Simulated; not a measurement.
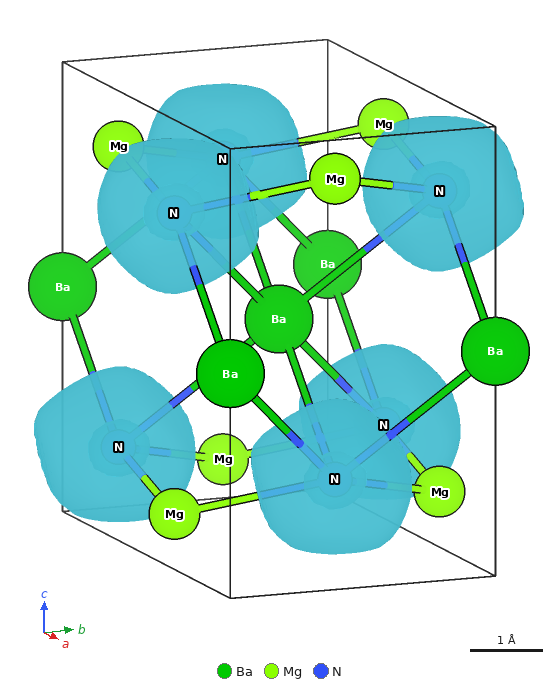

*BaMg2N2. Isosurface of the ELF at 0.65 (cyan), seen slightly off an axis. Core shells and regions of very low density are left out. Sticks mark near contacts.*

Space group C2/m; a structure from a database of computed crystals, not necessarily the ambient phase; changed on purpose from its base cell (strain +e along x and -e along y +0.0500, strain +e along z and -e/2 along x and y -0.0467).

Theory: DFT PBE, scalar-relativistic, plane waves, PAW.

In a PAW calculation such maps are meaningful between the atoms, not at the nuclei.

Q: What do the ELF domains correspond to?

A: The surface consists of four regions wrapped around N (the valence shell of each), counted in one cell of 10 atoms. Any copies at cell faces, edges or corners count once. Along the contacts the grid gives the following. Mg–N (2.12 Å): the ELF peaks at about 0.85 in the valence shell of N, 0.8 Å from its nucleus, and falls to about 0.05 next to Mg (a closed-shell, largely ionic contact). Ba–N (2.80 Å): the ELF is about 0.15 at the midpoint; a largely ionic contact.

Timing: the PBE single point behind this (5 atoms in its input) took 12 s of wall time on one thread of AMD EPYC 7R43 (Zen 3), with a peak memory of 0.52 GiB. Launch command: `dft run input.yaml --threads 1 --pin off --max-ram 2048MiB --backend cpu --events-out ev --progress --plain --runs-dir out`. The host was shared, so the time is rough. The program was a development build.
